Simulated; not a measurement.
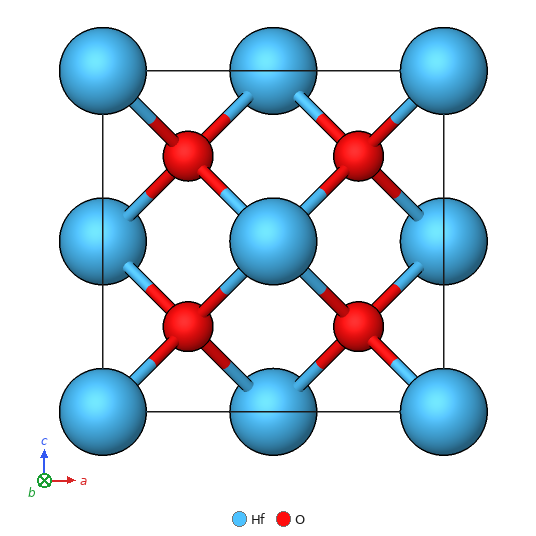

The figure gives a ball-and-stick picture of the atoms, viewed along the b axis. The parallelepiped is the conventional unit cell.

Cell parameters: a = 5.22 Å, b = 5.22 Å, c = 5.22 Å, α = 90.00°, β = 90.00°, γ = 90.00°.

The bonds drawn are Hf–O up to 2.85 Å (cut-off distances).

The composition is HfO₂.

Question: What kind of lattice is this?

Answer: Face-centred cubic.

Question: To which atoms is each O bonded?

Answer: Each O has four Hf in a tetrahedral arrangement at about 2.3 Å.

Question: Does the bonding give isolated units, chains, sheets or a framework?

Answer: The bonds build a three-dimensional framework.

The cell started as a structure as deposited in the Crystallography Open Database. The cell was then strained or its atoms displaced on purpose. The atoms were relaxed in a fixed cell with the program, DFT, PBE, plane-wave PAW, scalar-relativistic, frozen cores.

At this level of theory the cell isn't at rest (stretched, at -15 GPa), so its distances can differ from those at equilibrium, the more so the softer the solid.

Timing: the run behind this (3 atoms in its input) took 8 s (wall time) on one thread of Intel Xeon at 2.5 GHz (Skylake/Cascade Lake), with a peak memory of 0.38 GiB. The host was shared, so the time is rough. The program was a development build.
